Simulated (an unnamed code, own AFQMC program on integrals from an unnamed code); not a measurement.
# SbH₃+ (doublet): quantum Monte Carlo beside coupled cluster at distance Sb1–H4 = 4.514 Å, def2-SVP, part 2 of 2

unnamed code, Gaussian basis, and an in-house AFQMC program on its integrals; all values are calculated; def2-SVP, frozen cores. The steps go on from the part before.

## Step 9: CCSDT(Q) on UHF

in.yaml

```yaml
crystal:
  periodic: [false, false, false]
  atoms:
    - {symbol: Sb, position_ang: [0.010765, 0.018874, -0.020272]}
    - {symbol: H, position_ang: [1.598012, 0.032377, 0.519146]}
    - {symbol: H, position_ang: [-0.796221, 1.388997, 0.510806]}
    - {symbol: H, position_ang: [-2.102214, -3.701374, 1.418919]}
basis:
  gaussian: {orbitals: def2-SVP}
total_charge: 1
magnetization: {spin_polarized: true, initial_magnetization: 1}
correlation: {method: ccsdt_q, electrons: outside_noble_gas}
```

Launch:

```
dft run in.yaml --threads 1 --pin off --events-out ev --progress --plain --max-ram 1382MiB
```

Standard output (excerpt; [...] marks lines left out):

```text
Functional definition: HF
  name "HF"
  cite "Fock, Z. Phys. 61, 126 (1930) doi:10.1007/BF01340294"
  parent pbe
[...]
835 factors; integrals over basis functions are off by at most 2.0e-7 eV
[...]
mean field -6546.67929783 eV, -240.5860266968 hartree, gradient 1.6e-6 eV, S^2 1.144186; 12 other end points of the search recorded, 0 dependent functions left out
determinant -6546.67929783 eV, -240.5860266968 hartree, with singles and doubles -6549.36864608 eV, -240.6848584218 hartree
determinant -6546.67623724 eV, -240.5859142221 hartree, with singles and doubles -6549.36838665 eV, -240.6848488879 hartree
determinant -6546.18125482 eV, -240.5677239535 hartree, with singles and doubles -6548.52945026 eV, -240.6540185442 hartree
determinant -6545.57529213 eV, -240.5454552353 hartree, with singles and doubles -6548.11417739 eV, -240.6387575480 hartree
[...]
determinant -6546.67623724 eV, -240.5859142221 hartree, with singles and doubles -6549.38032381 eV, -240.6852875707 hartree
determinant -6546.59125712 eV, -240.5827912603 hartree, with singles and doubles -6549.39310421 eV, -240.6857572415 hartree
determinant -6546.59125712 eV, -240.5827912603 hartree, with singles and doubles -6549.39193058 eV, -240.6857141115 hartree
9 core orbitals not correlated: weight in the atoms' cores, before any rotation towards them, 0.999 or more for the frozen orbitals, at most 0.000 for the correlated occupied ones
reference -6546.59125712 eV, -240.5827912603 hartree; 4, 3 occupied and 28, 29 virtual orbitals, 835 factors
second order -2.11742424 eV of doubles, -0.00000000 eV of singles
cycle   1  -2.57345794 eV  change   -4.6e-1 eV  update   6.3e-2
[...]
cycle  21  -2.86409493 eV  change    1.2e-7 eV  update   3.8e-7
perturbative correction -0.00199592 eV, -0.0000733488 hartree
Total energy: -6549.45734798 eV, -240.6881181566 hartree
```

Run time: 11 s. Hardware: 1 thread of Intel Xeon 6975P-C (Granite Rapids), shared host.

From the report: ⟨S²⟩ of the determinant 0.750 (pure doublet: 0.75); correlation -2.8661 eV; T1 0.012; largest double amplitude 0.08.

## Step 10: Phaseless AFQMC, CISD trial on UHF

It reads the integrals that the CCSD(T) run on this determinant wrote.

Launch:

```
afqmc ham --method phaseless --trial cisd --walkers 60 --populations 1 --least-time 40 --time-step 0.005 --steps-per-block 50 --equilibration-blocks 40 --max-blocks 300 --target-error 0.00064 --factor-cut 1e-05 --start spin_pure --seed 2426 --release-times 0.24,0.51,0.99,1.62,2.4 --release-step 0.03 --release-every 4 --taylor-order 6
```

Standard output:

```text
orbitals 32  electrons 4 3  factors 232 of 488
reference energy -240.58278946 Eh
CCSD correlation -0.10292263 Eh in 15 cycles, weight of the determinant in the CISD state 0.9187
energy of the start -240.685712 Eh
 block  time / (1/Eh)  mean weight  energy / Eh
     1     0.250  0.9993  -240.685114
     2     0.500  1.0015  -240.685296
     3     0.750  1.0010  -240.685629
     4     1.000  0.9999  -240.686370
     5     1.250  0.9993  -240.686636
     6     1.500  0.9988  -240.686862
     7     1.750  1.0000  -240.687484
     8     2.000  1.0020  -240.687439
     9     2.250  0.9990  -240.688911
    10     2.500  1.0003  -240.689513
    11     2.750  0.9999  -240.687985
    16     4.000  0.9984  -240.687893
    21     5.250  0.9988  -240.691414
    26     6.500  1.0011  -240.688088
    31     7.750  0.9975  -240.686403
    36     9.000  0.9995  -240.687483
    41    10.250  0.9991  -240.684957
    46    11.500  0.9992  -240.687503
    51    12.750  0.9987  -240.687226
    56    14.000  0.9998  -240.686434
    61    15.250  0.9991  -240.686281
    66    16.500  1.0016  -240.689497
    71    17.750  0.9999  -240.690200
    76    19.000  1.0008  -240.688329
    81    20.250  0.9986  -240.686515
    86    21.500  1.0003  -240.688648
    91    22.750  0.9997  -240.688914
    96    24.000  1.0000  -240.686791
   101    25.250  0.9996  -240.686865
   106    26.500  0.9985  -240.687802
   111    27.750  0.9985  -240.687357
   116    29.000  1.0003  -240.686808
   121    30.250  1.0004  -240.687367
   126    31.500  0.9992  -240.687338
   131    32.750  0.9999  -240.688379
   136    34.000  1.0004  -240.686869
   141    35.250  0.9990  -240.689464
   146    36.500  1.0009  -240.686303
   151    37.750  1.0011  -240.689346
   156    39.000  1.0003  -240.686914
   161    40.250  0.9997  -240.688046
   166    41.500  1.0002  -240.686905
   171    42.750  1.0010  -240.687462
   176    44.000  0.9987  -240.691137
   181    45.250  0.9987  -240.688404
   186    46.500  1.0004  -240.687540
   191    47.750  0.9993  -240.688473
   196    49.000  0.9983  -240.686378
blocks merged  error / Eh  count
     1  0.000105  160
     2  0.000126  80
     4  0.000143  40
     8  0.000165  20
    16  0.000188  10
released: time / (1/Eh)  energy / Eh  error  mean overlap
  0.24  -240.687720  0.000151  0.9950
  0.51  -240.688078  0.000171  0.9880
  0.99  -240.687860  0.000158  0.9935
  1.62  -240.688235  0.000168  0.9775
  2.40  -240.688044  0.000234  0.9829
energy -240.687721 +/- 0.000165 Eh
```

Energy -6549.4465 ± 0.0045 eV. Caveats: constraint bias not in the error.

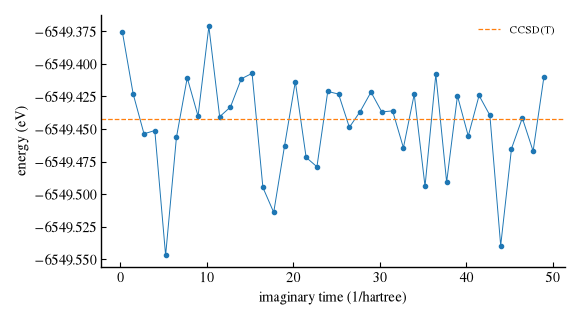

Block energies along the walk.

## Step 11: Phaseless AFQMC, single-determinant trial on UHF

It reads the integrals that the CCSD(T) run on this determinant wrote.

Launch:

```
afqmc ham --method phaseless --trial hf --walkers 120 --populations 1 --least-time 40 --time-step 0.005 --steps-per-block 20 --equilibration-blocks 160 --max-blocks 600 --target-error 0.0019200000000000003 --factor-cut 1e-05 --start spin_pure --seed 4962 --taylor-order 6
```

Standard output:

```text
orbitals 32  electrons 4 3  factors 232 of 488
reference energy -240.58278946 Eh
CCSD correlation -0.10292263 Eh in 15 cycles, weight of the determinant in the CISD state 0.9187
energy of the start -240.582790 Eh
 block  time / (1/Eh)  mean weight  energy / Eh
     1     0.100  1.0003  -240.598685
     2     0.200  1.0009  -240.611727
     3     0.300  0.9997  -240.621635
     4     0.400  1.0004  -240.631042
     5     0.500  1.0003  -240.635467
     6     0.600  1.0005  -240.642751
     7     0.700  1.0017  -240.649568
     8     0.800  0.9990  -240.655304
     9     0.900  1.0009  -240.656548
    10     1.000  1.0001  -240.661034
    15     1.500  1.0010  -240.670315
    29     2.900  1.0003  -240.683342
    43     4.300  0.9996  -240.683337
    57     5.700  0.9998  -240.686183
    71     7.100  1.0012  -240.692842
    85     8.500  0.9994  -240.694452
    99     9.900  0.9993  -240.684563
   113    11.300  1.0007  -240.682336
   127    12.700  1.0000  -240.675575
   141    14.100  1.0009  -240.695163
   155    15.500  1.0008  -240.689540
   169    16.900  0.9996  -240.673367
   183    18.300  0.9992  -240.682461
   197    19.700  1.0002  -240.682789
   211    21.100  0.9990  -240.685710
   225    22.500  1.0007  -240.681730
   239    23.900  0.9998  -240.676964
   253    25.300  1.0000  -240.711438
   267    26.700  1.0012  -240.682506
   281    28.100  1.0000  -240.678146
   295    29.500  0.9995  -240.677295
   309    30.900  0.9994  -240.689820
   323    32.300  1.0000  -240.692385
   337    33.700  0.9992  -240.694185
   351    35.100  1.0022  -240.723358
   365    36.500  0.9987  -240.684541
   379    37.900  1.0003  -240.688473
   393    39.300  1.0003  -240.685342
   407    40.700  0.9996  -240.677196
   421    42.100  1.0018  -240.677989
   435    43.500  1.0004  -240.685497
   449    44.900  0.9994  -240.693315
   463    46.300  1.0024  -240.709336
   477    47.700  0.9996  -240.680163
   491    49.100  0.9999  -240.692159
   505    50.500  0.9999  -240.680150
   519    51.900  0.9902  -240.701876
   533    53.300  0.9994  -240.695589
   547    54.700  1.0003  -240.732171
blocks merged  error / Eh  count
     1  0.000651  400
     2  0.000824  200
     4  0.001059  100
     8  0.001408  50
    16  0.001674  25
    32  0.002111  12
energy -240.687789 +/- 0.001674 Eh
```

Energy -6549.4484 ± 0.0456 eV. Caveats: constraint bias not in the error. The error still grows with block length (0.0383 to 0.0575 eV), so the bar may be too small.

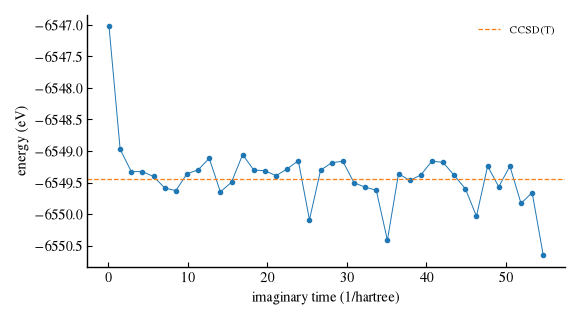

Block energies along the walk.

## Step 12: Phaseless AFQMC, first-order trial on UHF (settings varied)

It reads the integrals that the CCSD(T) run on this determinant wrote.

Launch:

```
afqmc ham --method phaseless --trial mp1 --walkers 10 --populations 1 --least-time 40 --time-step 0.005 --steps-per-block 50 --equilibration-blocks 24 --max-blocks 240 --target-error 0.00128 --factor-cut 1e-05 --start determinant --seed 382 --taylor-order 6
```

Standard output:

```text
orbitals 32  electrons 4 3  factors 232 of 488
reference energy -240.58278946 Eh
CCSD correlation -0.10292263 Eh in 15 cycles, weight of the determinant in the CISD state 0.9187
energy of the start -240.660603 Eh
 block  time / (1/Eh)  mean weight  energy / Eh
     1     0.250  1.0001  -240.666024
     2     0.500  0.9992  -240.669464
     3     0.750  1.0001  -240.673785
     4     1.000  1.0008  -240.672085
     5     1.250  0.9970  -240.674682
     6     1.500  0.9957  -240.678860
     7     1.750  1.0012  -240.679678
     8     2.000  1.0000  -240.679783
     9     2.250  0.9977  -240.675059
    10     2.500  0.9992  -240.687950
    13     3.250  1.0016  -240.688735
    17     4.250  1.0003  -240.681157
    21     5.250  1.0033  -240.685594
    25     6.250  0.9995  -240.689962
    29     7.250  1.0014  -240.682260
    33     8.250  1.0005  -240.674986
    37     9.250  1.0017  -240.688325
    41    10.250  0.9997  -240.679441
    45    11.250  0.9981  -240.677534
    49    12.250  1.0027  -240.679636
    53    13.250  1.0023  -240.680781
    57    14.250  0.9944  -240.683530
    61    15.250  0.9996  -240.682289
    65    16.250  1.0002  -240.682718
    69    17.250  1.0017  -240.685854
    73    18.250  1.0013  -240.681249
    77    19.250  1.0041  -240.682056
    81    20.250  1.0049  -240.691605
    85    21.250  1.0019  -240.680159
    89    22.250  1.0008  -240.682362
    93    23.250  1.0014  -240.677428
    97    24.250  1.0043  -240.688256
   101    25.250  1.0037  -240.680120
   105    26.250  0.9991  -240.688956
   109    27.250  1.0019  -240.688262
   113    28.250  0.9998  -240.675162
   117    29.250  1.0024  -240.681977
   121    30.250  0.9989  -240.679789
   125    31.250  0.9993  -240.692009
   129    32.250  0.9996  -240.677079
   133    33.250  1.0026  -240.690677
   137    34.250  1.0025  -240.681489
   141    35.250  1.0007  -240.678145
   145    36.250  0.9994  -240.685901
   149    37.250  1.0028  -240.692793
   153    38.250  0.9975  -240.691442
   157    39.250  0.9961  -240.687296
   161    40.250  0.9997  -240.705263
   165    41.250  1.0000  -240.693105
   169    42.250  1.0016  -240.684369
   173    43.250  0.9999  -240.692775
   177    44.250  1.0011  -240.697474
   181    45.250  1.0008  -240.706352
blocks merged  error / Eh  count
     1  0.000507  160
     2  0.000657  80
     4  0.000845  40
     8  0.001057  20
    16  0.001427  10
energy -240.685398 +/- 0.001057 Eh
```

Energy -6549.3833 ± 0.0288 eV. The run doesn't count as converged. Caveats: constraint bias not in the error; error not settled; halves of the run differ. The error still grows with block length (0.0230 to 0.0388 eV), so the bar may be too small.

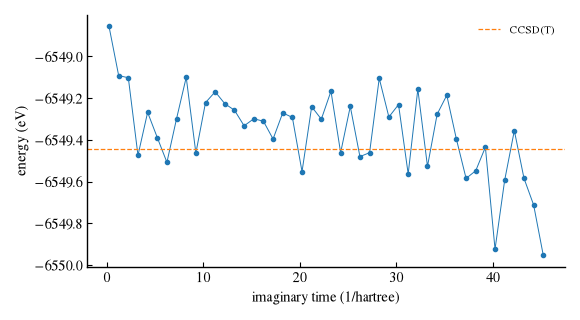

Block energies along the walk.

## Step 13: AFQMC on the ladder

On the UHF determinant, counted from CCSDT(Q) (a yardstick, not exact):

```tsv
level	energy (eV)	from CCSDT(Q) (kJ/mol)	statistical error (kJ/mol)
HF	-6546.5912	+276.5	
MP2	-6548.7086	+72.2	
CCSD	-6549.3919	+6.3	
CCSD(T)	-6549.4421	+1.5	
CCSDT(Q)	-6549.4573	0.0	
Phaseless AFQMC, CISD trial, step 0.005, 60 walkers	-6549.4465	+1.0	0.4
Phaseless AFQMC, single-determinant trial, step 0.005, 120 walkers	-6549.4484	+0.9	4.4
```

The functionals' totals stand on their own zeros and serve differences with other points: PBE -6573.496 eV; r2SCAN -6576.077 eV; PBE0 -6573.780 eV; B3LYP -6576.083 eV; wB97M-V -6572.213 eV; B2PLYP -6565.822 eV.

## Step 14: Summary of results

The summary covers parts 1 to 2.

```
                                                      quantity              value
                                  CCSD(T) on UHF from CCSDT(Q)        +1.5 kJ/mol
              Phaseless AFQMC, CISD trial on UHF from CCSDT(Q)  +1.0 ± 0.4 kJ/mol
Phaseless AFQMC, single-determinant trial on UHF from CCSDT(Q)  +0.9 ± 4.4 kJ/mol
```

In words: On UHF the phaseless walk with the CISD trial lies +1.0 kJ/mol from CCSDT(Q), within three error bars. Error bars are statistical and leave out the constraint, the time step and what remains of the start. Sb carries a core potential, and spin-orbit coupling is left out.
